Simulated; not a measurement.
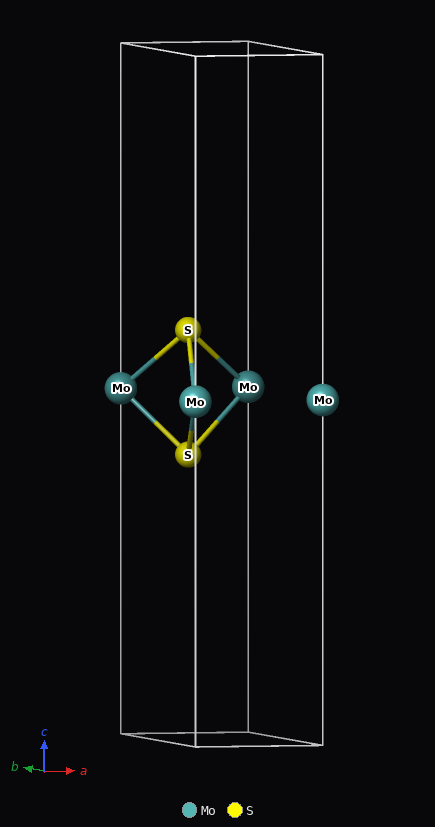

Structure drawing (ball-and-stick), viewed from the side at a slight tilt. Thin lines show the simulation cell, with boundary atoms drawn in all their periodic places.

MoS2, a = 3.18 Å, b = 3.18 Å, c = 17.33 Å, α = 90.00°, β = 90.00°, γ = 120.00°.

Setup: DFT r2SCAN, scalar-relativistic, plane waves, PAW; plane waves up to 500 eV, 12×12×2 k-mesh, Gaussian smearing of 0.02 eV, no spin polarisation.

> Is it conducting or gapped at this level?

A semiconductor at this level, with a gap of 1.74 eV on the k-mesh (the true edges may lie between mesh points, so the gap can be somewhat smaller).

Starting structure: a structure listed in the Materials Project. Earlier steps of the study may have refined or changed the cell and positions. It was the input of a calculation with the program.

Timing: the run behind this (3 atoms in its input, 2 SCF iterations) needed 22 s on one thread of Intel Xeon at 2.7 GHz, with a peak memory of 0.61 GiB. The host was shared, so the time is rough. The program was a development build.
